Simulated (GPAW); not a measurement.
Consider Mn3ZnC (Pm-3m).

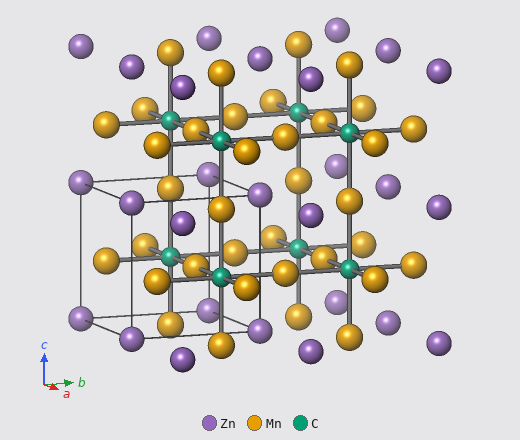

The structure (zinc purple, manganese orange, carbon teal). 2×2×2 cells are drawn. Some periodic images of atoms are drawn too.

```xyz
5
Lattice="3.8755 0.0000 0.0000 0.0000 3.8755 0.0000 0.0000 0.0000 3.8755" Properties=species:S:1:pos:R:3 pbc="T T T"
Zn    0.0000    0.0000    0.0000
Mn    1.9378    0.0000    1.9378
Mn    1.9378    1.9378    0.0000
Mn    0.0000    1.9378    1.9378
C     1.9378    1.9378    1.9378
```

Absorber: atom 2, with 2 C at 1.94 Å (linear, site symmetry 4/mmm). Method: GPAW, LDA, excited-electron core hole (neutral cell), 20-atom cell with 6.7 Å between holes, 4×4×4 k points, dipole transitions, Gaussian full width 1.16 eV up to 4 eV, rising linearly to 3.5 eV at 25 eV.

Q: What does the Mn K edge look like?

Main maxima up to 30 eV above the zero (height): 1.1 eV (0.43), 5.1 eV (0.66), 9.5 eV (1.72), 20.3 eV (1.60) and 28.8 eV (1.09). A K edge sees empty p states. The first eV above the zero hold little dipole weight, as the lowest empty bands are of d character; the main edge, of 4p character, rises through 0.6 near 8 eV above the zero. The total-energy difference is 6518.28 eV. The tabulated edge of the element is 6539 eV. The functional leaves an error in such absolute values: in the free atom LDA prices this hole 15.4 eV below PBE (computed apart), and PBE is itself good to a few eV.

The Mn K spectrum (energy from the lowest empty level; intensity scaled to a mean of 1 over the first 20 eV):

```tsv
E (eV)	intensity
-2.0	0.00
-0.5	0.06
1.0	0.43
2.5	0.37
4.0	0.47
5.5	0.62
7.0	0.42
8.5	1.19
10.0	1.60
11.5	1.04
13.0	1.20
14.5	1.29
16.0	1.40
17.5	1.51
19.0	1.54
20.5	1.60
22.0	1.42
23.5	1.24
25.0	1.11
26.5	1.04
28.0	1.08
29.5	1.08
31.0	0.98
```

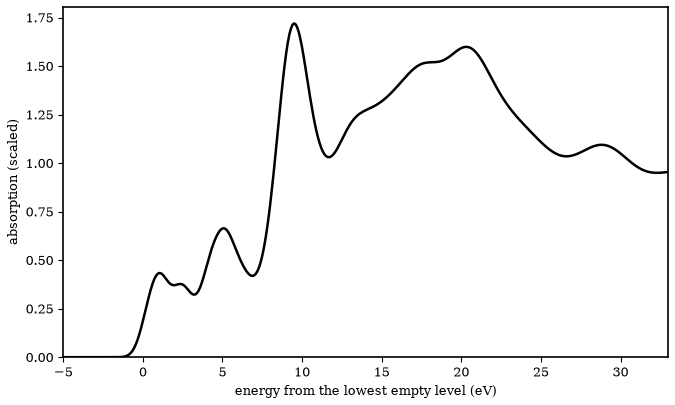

The Mn K edge.

The hole lies in one spin channel, while the script sums the empty states of both and takes the lower zero; where the two channels are split, this blurs and shifts the curve. Quadrupole 1s→3d transitions, which feed the pre-edge, are not in the dipole spectrum. The spins start ferromagnetically in a simple order, which needn't be the measured one; gap and edge can depend on it. The mesh is coarse (0.29 Å⁻¹ between points), so small maxima may be mesh ripples. Lifetime broadening is put in by hand, and intensities beyond about 20 eV depend on it and on the partial waves. The structure is a computed Materials Project entry and may be a hypothetical form.

What the underlying runs cost (GPAW, LDA, spin-polarised, Mn3ZnC, cutoff 430 eV), all on 4 MPI ranks of Intel Xeon Platinum 8559C (Emerald Rapids), shared host:

| run | atoms | k-mesh | spectrum's k-mesh | empty bands | core hole | wall time |
| --- | --- | --- | --- | --- | --- | --- |
| SCF | 5 | 7×7×7 | – | – | – | 46 s |
| core-level spectrum | 20 | 3×3×3 | 4×4×4 | 201 | XCH | 22 min |

[Banner, clock and machine lines of the logs are left out without a mark of their own.]

[Logs are printed without paths, hosts, clocks, repeated set-up lines and the standing remarks that a program may print on its own settings, such as how far it seeks lower states.]

[Hosts, paths, dates, database ids (printed as entryN), source tags and the programs' standing remarks are cut or masked in the printed files.]

[Lists of maxima count a maximum above −3 eV only where it reaches 4 % of the highest in the window and stands out from its surroundings by 2 % of it (1.5 % where it reaches 55 %); shoulders and weaker maxima are passed over, and of the rest the first, up to two pre-edge ones and the few strongest are named.]
